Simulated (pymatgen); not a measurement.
# X-ray and neutron powder patterns of SrFe₂As₂

SrFe₂As₂ in the orthorhombic space group Fmmm, with a = 5.518 Å, b = 5.578 Å and c = 12.296 Å. Both patterns were computed from this one structure by kinematic theory, for Co Kα radiation (1.7903 Å) and neutrons of 2.0775 Å (nuclear scattering alone). The axis d doesn’t depend on the wavelength, so lines of the same planes stand at the same place.

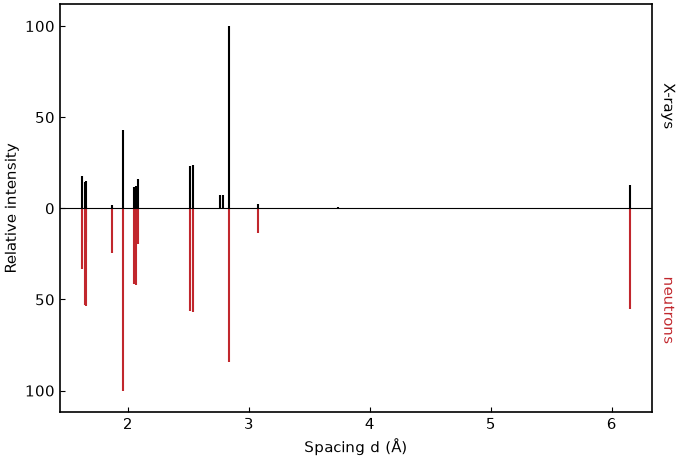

In the range that both cover, (113) (d = 2.834 Å) is the strongest line with X-rays and (220) (d = 1.961 Å) with neutrons. (220) goes from 43 % with X-rays to 100 % with neutrons. X-rays scatter from electrons, so Sr with 38 of them outweighs Fe with 26, and the atoms' scattering falls off towards small d. Neutrons scatter from nuclei, without such a fall-off, and with scattering lengths that have nothing to do with the number of electrons: 7.0 fm for Sr, 6.6 fm for As and 9.4 fm for Fe. Both patterns are scaled to their strongest line in the range shown; lines under about 2 % are missing.

Measured cost of the runs behind these results (pymatgen, SrFe2As2), all on 1 thread of Arm Neoverse V1, shared host:

| run | wall time |
| --- | --- |
| X-ray powder pattern | 1.5 s |
| neutron powder pattern | 1.7 s |
